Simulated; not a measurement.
**Nb_K (+1) in a 40-atom cell of KZnF3 (Pm-3m)**

How does the lattice of KZnF3 (Pm-3m) respond to Nb_K at charge +1, and which states lie at the filling edge? The model is a cell of 40 host atoms with 1 K taken out and 1 Nb put in.

Method: plane-wave PAW DFT, PBEsol; relaxation and single points of a defect supercell at fixed charge in a uniform background.

### Step 1. Set-up

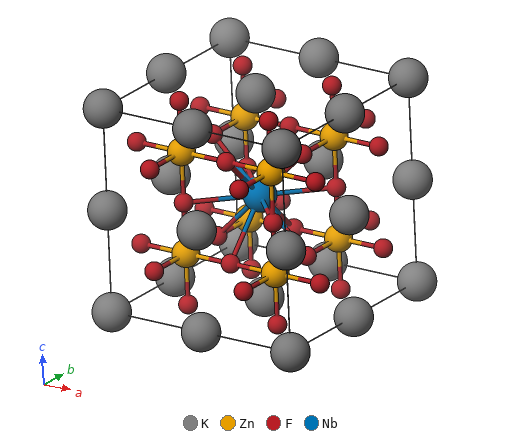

Start, viewed from a free direction; potassium grey, zinc orange, fluorine red, niobium blue. Some periodic images of atoms are drawn too.

The cell holds 40 atoms: 7 K, 8 Zn, 24 F and 1 Nb. Its edges and angles: a = 8.104 Å, b = 8.104 Å, c = 8.104 Å, α = 90.0°, β = 90.0°, γ = 90.0°. It derives from KZnF3 (space group Pm-3m). Nearest the centre at fractional (0.500, 0.500, 0.500): Nb36 at 0.00 Å, F14 at 2.87 Å, F19 at 2.87 Å, F10 at 2.87 Å, F28 at 2.87 Å, F23 at 2.87 Å, F20 at 2.87 Å, F30 at 2.87 Å. The cell carries charge +1.

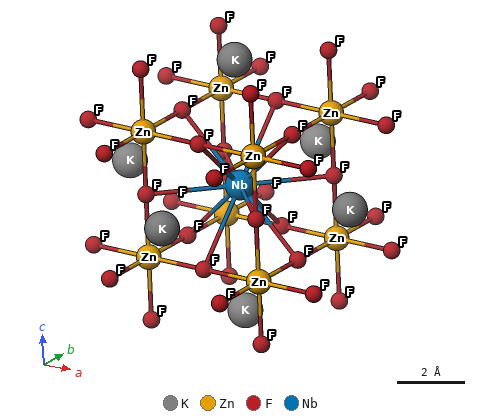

The atoms within 5 Å of the centre.

Screening for the image-charge correction: ε∞ = 2.43, ε0 = 9.94, computed on the host (DFPT, PBEsol).

The cell's shortest repeat is 8.1 Å.

Spin is on, and the cell's moment is fixed at 1 μB.

### Step 2. Relaxing the atoms, PBEsol

Each atom starts 0.03 Å or so off its site in a random direction: a symmetric start keeps its symmetry, and would miss off-centre moves and Jahn–Teller distortions. Forces are taken at one point at (¼, ¼, ¼). The cell holds 1 electron fewer than the neutral one, with a uniform background that keeps it neutral on the whole. The electron count is odd, so at least one spin is unpaired; this run locks the moment at 1 μB.

Contents of qp1_M1.relax/input.yaml:

```yaml
crystal:
  lattice:
    - [8.10382898, 0.0, 0.0]
    - [0.0, 8.10382898, 0.0]
    - [0.0, 0.0, 8.10382898]
  atoms:
    - { symbol: K, position: [0.0, 0.0, 0.0] }
    - { symbol: Zn, position: [0.25, 0.25, 0.25] }
    - { symbol: F, position: [0.0, 0.25, 0.25] }
    - { symbol: F, position: [0.25, 0.0, 0.25] }
    - { symbol: F, position: [0.25, 0.25, 0.0] }
    - { symbol: K, position: [0.0, 0.0, 0.5] }
    - { symbol: Zn, position: [0.25, 0.25, 0.75] }
    - { symbol: F, position: [0.0, 0.25, 0.75] }
    - { symbol: F, position: [0.25, 0.0, 0.75] }
    - { symbol: F, position: [0.25, 0.25, 0.5] }
    - { symbol: K, position: [0.0, 0.5, 0.0] }
    - { symbol: Zn, position: [0.25, 0.75, 0.25] }
    - { symbol: F, position: [0.0, 0.75, 0.25] }
    - { symbol: F, position: [0.25, 0.5, 0.25] }
    - { symbol: F, position: [0.25, 0.75, 0.0] }
    - { symbol: K, position: [0.0, 0.5, 0.5] }
    - { symbol: Zn, position: [0.25, 0.75, 0.75] }
    - { symbol: F, position: [0.0, 0.75, 0.75] }
    - { symbol: F, position: [0.25, 0.5, 0.75] }
    - { symbol: F, position: [0.25, 0.75, 0.5] }
    - { symbol: K, position: [0.5, 0.0, 0.0] }
    - { symbol: Zn, position: [0.75, 0.25, 0.25] }
    - { symbol: F, position: [0.5, 0.25, 0.25] }
    - { symbol: F, position: [0.75, 0.0, 0.25] }
    - { symbol: F, position: [0.75, 0.25, 0.0] }
    - { symbol: K, position: [0.5, 0.0, 0.5] }
    - { symbol: Zn, position: [0.75, 0.25, 0.75] }
    - { symbol: F, position: [0.5, 0.25, 0.75] }
    - { symbol: F, position: [0.75, 0.0, 0.75] }
    - { symbol: F, position: [0.75, 0.25, 0.5] }
    - { symbol: K, position: [0.5, 0.5, 0.0] }
    - { symbol: Zn, position: [0.75, 0.75, 0.25] }
    - { symbol: F, position: [0.5, 0.75, 0.25] }
    - { symbol: F, position: [0.75, 0.5, 0.25] }
    - { symbol: F, position: [0.75, 0.75, 0.0] }
    - { symbol: Nb, position: [0.5, 0.5, 0.5], spin: 1.0 }
    - { symbol: Zn, position: [0.75, 0.75, 0.75] }
    - { symbol: F, position: [0.5, 0.75, 0.75] }
    - { symbol: F, position: [0.75, 0.5, 0.75] }
    - { symbol: F, position: [0.75, 0.75, 0.5] }
  host:
    repeats: [2, 2, 2]
    atoms:
      - { symbol: K, position: [0.0, 0.0, 0.0] }
      - { symbol: Zn, position: [0.5, 0.5, 0.5] }
      - { symbol: F, position: [0.0, 0.5, 0.5] }
      - { symbol: F, position: [0.5, 0.0, 0.5] }
      - { symbol: F, position: [0.5, 0.5, 0.0] }
total_charge: 1
basis:
  ecutwfc: 420
  xc_grid: 2
hamiltonian:
  xc: pbesol
kpoints:
  mp_grid: { grid: [1, 1, 1], shift: [0.25, 0.25, 0.25] }
magnetization:
  spin_polarized: true
  initial_magnetization: 1
  spin_locking: { lock_magnetization: hard }
scf:
  occupations: { method: fixed }
  max_iter: 80
output:
  forces: true
  charged_corrections:
    epsilon: 2.43
    static_epsilon: 9.94
    defect_position: [0.5, 0.5, 0.5]
relax:
  f_tol: 0.02
  max_steps: 80
  random_displacement: { amplitude: 0.03, seed: 6215 }
checkpoint:
  write: "../qp1_M1.relax.run"
  compress: false
  write_wavefunctions: true
  write_every: 100000
```

Run with:

```bash
> dft run input.yaml --threads 4 --pin off --max-ram 6594MiB --backend cpu --events-out ev --progress --plain --runs-dir out
```

Numbers of over 12 decimals in the logs are rounded to 6 here.

The program printed:

```text
[... repeated set-up lines and file paths are left out, and long positions are rounded to six places ...]
Engine: dft, aarch64-unknown-linux-gnu
Pseudopotentials: kind: paw
Pseudopotential: K, paw, valence charge 9, recommended cutoff 420 eV (normal), K.paw
Pseudopotential: Zn, paw, valence charge 12, recommended cutoff 420 eV (normal), Zn.paw
Pseudopotential: F, paw, valence charge 7, recommended cutoff 420 eV (normal), F.paw
Pseudopotential: Nb, paw, valence charge 13, recommended cutoff 420 eV (normal), Nb.paw
Functional definition: PBEsol
  exchange = pbesol_x
  correlation = pbesol_c
Crystal: 40 atoms, lattice volume = 532.195 Å³
Basis set: ecut = 420 eV, 10395 PW (Γ), exchange–correlation on 120×120×120 points (8 copies of the dense FFT grid, shifted against one another)
Bands: 210, of which v1, the nominal top of the filled ones, is band 170 counted from 1 (169 counted from 0)
Symmetry: 1 space group operations
k-points: 1
Non-local potential: K, projectors of the file, l = 0: 3, l = 1: 2, l = 2: 2
Non-local potential: Zn, projectors of the file, l = 0: 2, l = 1: 2, l = 2: 3, l = 3: 1
Non-local potential: F, projectors of the file, l = 0: 2, l = 1: 2, l = 2: 1
Non-local potential: Nb, projectors of the file, l = 0: 3, l = 1: 2, l = 2: 2, l = 3: 1
PAW form: soft (Blöchl's): semilocal exchange-correlation on the pseudo side does not see the compensation charge
PAW frozen core: K, regenerated for the run's functional, and the local potential with it (the file was generated under x = pbe(κ = 0.804, μ = 0.219515), c = pbe(β = 0.066725))
PAW frozen core: Zn, regenerated for the run's functional, and the local potential with it (the file was generated under x = pbe(κ = 0.804, μ = 0.219515), c = pbe(β = 0.066725))
PAW frozen core: F, regenerated for the run's functional, and the local potential with it (the file was generated under x = pbe(κ = 0.804, μ = 0.219515), c = pbe(β = 0.066725))
PAW frozen core: Nb, regenerated for the run's functional, and the local potential with it (the file was generated under x = pbe(κ = 0.804, μ = 0.219515), c = pbe(β = 0.066725))
PAW one-centre angular grid: K, 110 points (default); XC on 64 Gauss nodes
PAW one-centre angular grid: Zn, 590 points (default); XC on 64 Gauss nodes
PAW one-centre angular grid: F, 110 points (default); XC on 64 Gauss nodes
PAW one-centre angular grid: Nb, 590 points (default); XC on 64 Gauss nodes
Initial density: superposition of atomic densities (chi_scale 0.1, normalization cell, long waves kept (reshape's long-wave potential 0.04 eV rms))
Starting moments: Σ|m| = 1 μB on 1 of 40 sites
Initial wavefunctions: pseudopotential atomic-orbital guess
Functional: x = pbesol(κ = 0.804, μ = 0.123457), c = pbesol(β = 0.046)
SCF iter   1: F=—  HF=-60649.181873 eV  |F-HF|=—  |Δ(HF+E_count)|=         —  Δρ=9.77e-2 (↑9.75e-2 ↓9.77e-2)  dr2=1.55e2  dr2_m=1.95e-1  M=1.000 μB ∫|m|=1.177 μB  β_m=0.30  ethr=3.10e-3  ⟨swp⟩=4.0  Hψ=1244  notcnv=0  defer=72
preconditioner: auto → Resta (q_TF=auto, 2.531 Å⁻¹)  ε∞=4.6  [insulator: Δε(μ)=0.010 eV  Ē_g=15.050 eV  n_scr=146 (ndim 8)  ℏωp=28.7 eV  f_vac=0.008  ε∞_Penn≈4.6]
spin=Collinear: Resta preconditioning applied to the charge; magnetization (m = ρ↑ − ρ↓) channel mixes plain (no charge-response kernel on spin).
SCF iter   2: F=—  HF=-60611.142433 eV  |F-HF|=—  |Δ(HF+E_count)|=    3.80e1  Δρ=3.97e-2 (↑3.97e-2 ↓3.97e-2)  dr2=2.87e1  dr2_m=1.48e-1  M=1.000 μB ∫|m|=1.049 μB  β_m=0.38  ethr=3.10e-3  ⟨swp⟩=3.0  Hψ=793  notcnv=0  defer=74
SCF iter   3: F=—  HF=-60602.147122 eV  |F-HF|=—  |Δ(HF+E_count)|=    9.00e0  Δρ=2.22e-2 (↑2.22e-2 ↓2.17e-2)  dr2=9.13e0  dr2_m=4.69e-2  M=1.000 μB ∫|m|=1.041 μB  β_m=0.52  ethr=3.10e-3  ⟨swp⟩=2.0  Hψ=731  notcnv=0  defer=73
SCF iter   4: F=—  HF=-60600.051449 eV  |F-HF|=—  |Δ(HF+E_count)|=    2.10e0  Δρ=1.70e-2 (↑1.70e-2 ↓1.47e-2)  dr2=3.93e0  dr2_m=1.04e-1  M=1.000 μB ∫|m|=1.179 μB  β_m=0.50  ethr=2.69e-3  ⟨swp⟩=2.0  Hψ=800  notcnv=0  defer=74
SCF iter   5: F=—  HF=-60599.235333 eV  |F-HF|=—  |Δ(HF+E_count)|=   8.16e-1  Δρ=1.13e-2 (↑1.13e-2 ↓1.11e-2)  dr2=1.42e0  dr2_m=1.03e-1  M=1.000 μB ∫|m|=1.467 μB  β_m=0.73  ethr=1.16e-3  ⟨swp⟩=2.0  Hψ=705  notcnv=0  defer=76
SCF iter   6: F=—  HF=-60599.248733 eV  |F-HF|=—  |Δ(HF+E_count)|=   1.34e-2  Δρ=7.99e-3 (↑7.99e-3 ↓7.53e-3)  dr2=5.79e-1  dr2_m=9.60e-2  M=1.000 μB ∫|m|=1.792 μB  β_m=0.87  ethr=4.17e-4  ⟨swp⟩=3.0  Hψ=749  notcnv=0  defer=77
SCF iter   7: F=—  HF=-60599.216692 eV  |F-HF|=—  |Δ(HF+E_count)|=   3.20e-2  Δρ=3.95e-3 (↑3.95e-3 ↓3.14e-3)  dr2=7.24e-2  dr2_m=3.23e-2  M=1.000 μB ∫|m|=1.816 μB  β_m=0.81  ethr=1.71e-4  ⟨swp⟩=3.0  Hψ=751  notcnv=0  defer=77
SCF iter   8: F=—  HF=-60599.239556 eV  |F-HF|=—  |Δ(HF+E_count)|=   2.29e-2  Δρ=2.06e-3 (↑2.06e-3 ↓1.73e-3)  dr2=1.85e-2  dr2_m=1.03e-2  M=1.000 μB ∫|m|=1.808 μB  β_m=0.91  ethr=2.14e-5  ⟨swp⟩=3.0  Hψ=748  notcnv=0  defer=77
SCF iter   9: F=—  HF=-60599.263996 eV  |F-HF|=—  |Δ(HF+E_count)|=   2.44e-2  Δρ=2.06e-3 (↑2.06e-3 ↓1.97e-3)  dr2=3.38e-2  dr2_m=5.64e-3  M=1.000 μB ∫|m|=1.793 μB  β_m=0.93  ethr=5.46e-6  ⟨swp⟩=3.0  Hψ=862  notcnv=0  defer=77
SCF iter  10: F=—  HF=-60599.273347 eV  |F-HF|=—  |Δ(HF+E_count)|=   9.35e-3  Δρ=2.10e-3 (↑2.10e-3 ↓2.07e-3)  dr2=4.51e-2  dr2_m=2.76e-3  M=1.000 μB ∫|m|=1.795 μB  β_m=0.97  ethr=5.46e-6  ⟨swp⟩=3.0  Hψ=864  notcnv=0  defer=77
SCF iter  11: F=—  HF=-60599.259755 eV  |F-HF|=—  |Δ(HF+E_count)|=   1.36e-2  Δρ=1.64e-3 (↑1.64e-3 ↓1.59e-3)  dr2=2.79e-2  dr2_m=1.37e-3  M=1.000 μB ∫|m|=1.810 μB  β_m=0.98  ethr=5.46e-6  ⟨swp⟩=3.0  Hψ=863  notcnv=0  defer=77
SCF iter  12: F=—  HF=-60599.265651 eV  |F-HF|=—  |Δ(HF+E_count)|=   5.90e-3  Δρ=1.63e-3 (↑1.63e-3 ↓1.52e-3)  dr2=1.65e-2  dr2_m=5.33e-3  M=1.000 μB ∫|m|=1.805 μB  β_m=0.76  ethr=5.46e-6  ⟨swp⟩=3.0  Hψ=696  notcnv=0  defer=77
SCF iter  13: F=—  HF=-60599.265497 eV  |F-HF|=—  |Δ(HF+E_count)|=   1.54e-4  Δρ=9.65e-4 (↑9.65e-4 ↓9.19e-4)  dr2=4.80e-3  dr2_m=2.22e-3  M=1.000 μB ∫|m|=1.805 μB  β_m=0.88  ethr=4.87e-6  ⟨swp⟩=2.0  Hψ=797  notcnv=0  defer=77
SCF iter  14: F=—  HF=-60599.267650 eV  |F-HF|=—  |Δ(HF+E_count)|=   2.15e-3  Δρ=3.46e-4 (↑3.46e-4 ↓3.14e-4)  dr2=5.05e-4  dr2_m=2.91e-4  M=1.000 μB ∫|m|=1.802 μB  β_m=0.94  ethr=1.41e-6  ⟨swp⟩=3.0  Hψ=696  notcnv=0  defer=77
SCF iter  15: F=—  HF=-60599.267830 eV  |F-HF|=—  |Δ(HF+E_count)|=   1.81e-4  Δρ=2.04e-4 (↑2.04e-4 ↓1.86e-4)  dr2=8.94e-5  dr2_m=1.39e-4  M=1.000 μB ∫|m|=1.801 μB  β_m=0.97  ethr=1.49e-7  ⟨swp⟩=3.0  Hψ=693  notcnv=0  defer=77
[...]
the band table was solved once a step of the walk had ended and its energy, with any forces and stress, was formed, with the checks that follow a solve (1806 applications of the Hamiltonian). They found nothing against the state; [...]
SCF converged after 13 iterations
Stability checked in part: among states of this total moment the steps that led to this state did not find it unstable. No probe was made; neither looks for a lower state of another moment (fixed_total_moment; see scf.lower_state_search)
Magnetization: 1.0000 μB (170.0000 up, 169.0000 down)
Absolute magnetization: 2.0171 μB (∫|ρ↑−ρ↓|, with the PAW one-centre terms)
Spin contamination: 0.9803 ħ² per cell (⟨S²⟩ above its minimum at these occupations)
Per-site moments (μB) at R_I (Å): [(-7.407712686253946e-5, 1.155260), (-0.000293342, 0.818019), (0.000584317, 0.818019), [... 37 left out ...]
Free energy (F): -60601.160848 eV
Harris-Foulkes:  -60601.160848 eV  (|F-HF|=2.20e-9)
Internal energy: -60601.160848 eV  (E = F + TS)
E sigma→0 (E₀):  -60601.160848 eV
Fermi energy:    8.150057 (↑ 7.924289, ↓ 8.150057) eV
--- Per-component energies (eV) ---
  E_band       = -1290.839752
  E_kinetic    = 8153.845553
  E_local      = -33081.565043  (includes V_loc(G=0)·N_el)
  E_nonlocal   = 6991.282530
  E_hartree    = 13004.761234
  E_xc         = -4057.875711
  E_vxc        = -4183.322610  (∫ρ·V_xc dr)
  E_paw        = -27394.483876  (= ΣΔE_a)
  E_vpaw       = -5180.648986  (= ΣTr[D̂ρ^β])
  E_aug_tail   = 0.045043  (compensation charges beyond the density's cutoff)
  E_ewald      = -24225.511946
  E_core_change = 8.341368  (= ΣΔE_core)
  E_smearing   = -0.000000  (= −TS)
  E_closure    = -0.000000  (closes the sum)
  E_deformation_potential = 13.736595  (in the stress; not in F)
  Σ components = -60601.160848   (vs F -60601.160848, Δ=0.00e0)
--- Forces (eV/Å), atoms counted from 1 ---
  atom   1  K      0.00150025    -0.00154415     0.00050724
  atom   2  Zn     0.00024650     0.00012896     0.00305412
  atom   3  F     -0.00042755     0.00015456    -0.00070885
  atom   4  F      0.00101346    -0.00018217     0.00068126
  atom   5  F      0.00071177     0.00094237     0.00137778
  atom   6  K      0.00178638     0.00004233    -0.00064818
  atom   7  Zn     0.00325253     0.00140610     0.00074297
  atom   8  F      0.00151693     0.00024384    -0.00011818
  atom   9  F     -0.00141452    -0.00213968    -0.00110102
  atom  10  F     -0.00096768     0.00058832    -0.00461552
  atom  11  K      0.00085334     0.00009905     0.00076045
  atom  12  Zn    -0.00075327     0.00120380    -0.00004061
  atom  13  F      0.00026130     0.00043914     0.00074096
  atom  14  F      0.00103222     0.00064007     0.00561253
  atom  15  F     -0.00184359     0.00119781    -0.00007623
  atom  16  K      0.00037011    -0.00130854     0.00085675
  atom  17  Zn     0.00040346    -0.00113349    -0.00081036
  atom  18  F     -0.00033613    -0.00032875    -0.00125007
  atom  19  F     -0.00062859     0.00087302     0.00252870
  atom  20  F     -0.00056993     0.00087289    -0.00148177
  atom  21  K      0.00160539     0.00051748    -0.00009807
  atom  22  Zn     0.00156080    -0.00021007     0.00092341
  atom  23  F      0.00024355     0.00081754     0.00440186
  atom  24  F     -0.00126729     0.00108488     0.00189409
  atom  25  F      0.00136376    -0.00110881     0.00040544
  atom  26  K      0.00137986     0.00167957     0.00068522
  atom  27  Zn    -0.00179802     0.00046645    -0.00213486
  atom  28  F     -0.00161761     0.00001520     0.00393661
  atom  29  F     -0.00018688    -0.00147953    -0.00142664
  atom  30  F      0.00002461     0.00078071    -0.00163952
  atom  31  K      0.00105365    -0.00221115    -0.00161584
  atom  32  Zn    -0.00189618    -0.00326432     0.00282142
  atom  33  F     -0.00190751     0.00103837    -0.00545909
  atom  34  F     -0.00150742    -0.00064970    -0.00571181
  atom  35  F      0.00192226     0.00232697    -0.00133534
  atom  36  Nb     0.00272617     0.00196677     0.00180198
  atom  37  Zn    -0.00111066     0.00082871    -0.00310618
  atom  38  F     -0.00070978    -0.00126673    -0.00262681
  atom  39  F     -0.00163686     0.00073850    -0.00117635
  atom  40  F     -0.00423999    -0.00427371     0.00346109
  max |Σ_I F_I| component: 1.26e-5 eV/Å
--- Charged-cell corrections in eV (Makov–Payne, q = +1.000 e, ε = 9.940) ---
  F (periodic)     = -60601.160848  (uncorrected; the corrections below are reported, never added to it)
  E_corr1          = +0.253600  (monopole, q²α_M/2εL)
  F Makov-Payne    = -60600.907247  (F + E_corr1; no measured alignment; for a localised charge, not one spread in a band: unchecked)
  no potential alignment in this run, which stands beside a crystal: run the host's input off dft write-host-input, and read the two finished runs by dft place-levels (neither reads a slab, a wire or a sheet, whose cell leaves a vacuum)
--- Band table (eV) ---
  k-point 0 ↑: bands = ["-47.9507", "-24.3344", "-24.2673", "-23.7599", [... 202 left out ...] "15.3790", "15.3919", "15.4038", "15.5445"]
  k-point 0 ↓: bands = ["-47.4346", "-23.9454", "-23.6147", "-23.0699", [... 202 left out ...] "15.3855", "15.3972", "15.4160", "15.5485"]
--- Relaxed structure (10 steps of the walk, 9 accepted, 0 SCFs on fresh bases) ---
  F+E_penalty+E_count = -60601.16084768 eV   max|allowed force component| = 5.712e-3 eV/Å
  atoms:
    - { symbol: K, position: [5.089584320408348e-5, 9.982813405681836e-5, -0.000157] }
    - { symbol: Zn, position: [0.263626, 0.263296, 0.263346] }
    - { symbol: F, position: [0.018926, 0.264130, 0.265152] }
    - { symbol: F, position: [0.263778, 0.018558, 0.263878] }
    - { symbol: F, position: [0.263034, 0.263479, 0.018550] }
    - { symbol: K, position: [-0.000239, -0.000350, 0.500045] }
    - { symbol: Zn, position: [0.252654, 0.252559, 0.765781] }
    - { symbol: F, position: [-7.977438510246756e-5, 0.245017, 0.754290] }
    - { symbol: F, position: [0.244919, -7.230717503176275e-5, 0.755017] }
    - { symbol: F, position: [0.302042, 0.301216, 0.518869] }
    - { symbol: K, position: [-8.368129446457497e-5, 0.499863, 9.087204569666078e-5] }
    - { symbol: Zn, position: [0.252827, 0.765851, 0.252707] }
    - { symbol: F, position: [0.000221, 0.754884, 0.244863] }
    - { symbol: F, position: [0.301332, 0.518772, 0.300767] }
    - { symbol: F, position: [0.245307, 0.754996, -7.009909909948415e-5] }
    - { symbol: K, position: [-1.6446542744322976e-5, 0.500054, 0.500035] }
    - { symbol: Zn, position: [0.234453, 0.746814, 0.747016] }
    - { symbol: F, position: [-0.018847, 0.735577, 0.735969] }
    - { symbol: F, position: [0.226841, 0.499660, 0.773778] }
    - { symbol: F, position: [0.226833, 0.773587, 0.499928] }
    - { symbol: K, position: [0.499904, -0.000121, 0.000145] }
    - { symbol: Zn, position: [0.765645, 0.252923, 0.253140] }
    - { symbol: F, position: [0.518099, 0.299999, 0.299174] }
    - { symbol: F, position: [0.755484, -6.121845050639653e-5, 0.244020] }
    - { symbol: F, position: [0.755478, 0.245586, 2.3648306489152926e-5] }
    - { symbol: K, position: [0.500004, -0.000279, 0.500164] }
    - { symbol: Zn, position: [0.747203, 0.233929, 0.747420] }
    - { symbol: F, position: [0.499973, 0.226927, 0.773421] }
    - { symbol: F, position: [0.736182, -0.018849, 0.737290] }
    - { symbol: F, position: [0.772175, 0.224943, 0.500214] }
    - { symbol: K, position: [0.499710, 0.499827, 0.000151] }
    - { symbol: Zn, position: [0.747477, 0.747295, 0.234059] }
    - { symbol: F, position: [0.500151, 0.773160, 0.227409] }
    - { symbol: F, position: [0.773686, 0.500110, 0.227298] }
    - { symbol: F, position: [0.735975, 0.735045, -0.018522] }
    - { symbol: Nb, position: [0.500155, 0.499996, 0.499728] }
    - { symbol: Zn, position: [0.736380, 0.736358, 0.736757] }
    - { symbol: F, position: [0.481936, 0.699746, 0.700056] }
    - { symbol: F, position: [0.698794, 0.480897, 0.698217] }
    - { symbol: F, position: [0.698931, 0.699536, 0.481257] }
```

Run time: 4.5 min. Hardware: 4 threads of Arm Neoverse V2, shared host; peak memory 1.6 GiB.

[end of part 1 of 2]

[Logs are printed without paths, hosts, clocks, repeated set-up lines and the standing remarks that a program may print on its own settings, such as how far it seeks lower states.]

[Hosts, paths, dates, database ids (printed as entryN), source tags and the programs' standing remarks are cut or masked in the printed files.]

[A defect's name tells the site on which it was built; relaxed atoms can leave that site.]

[For some hosts the program warned that the k-mesh of the response run may be too coarse for force constants and the static dielectric constant; such warnings are not shown here.]
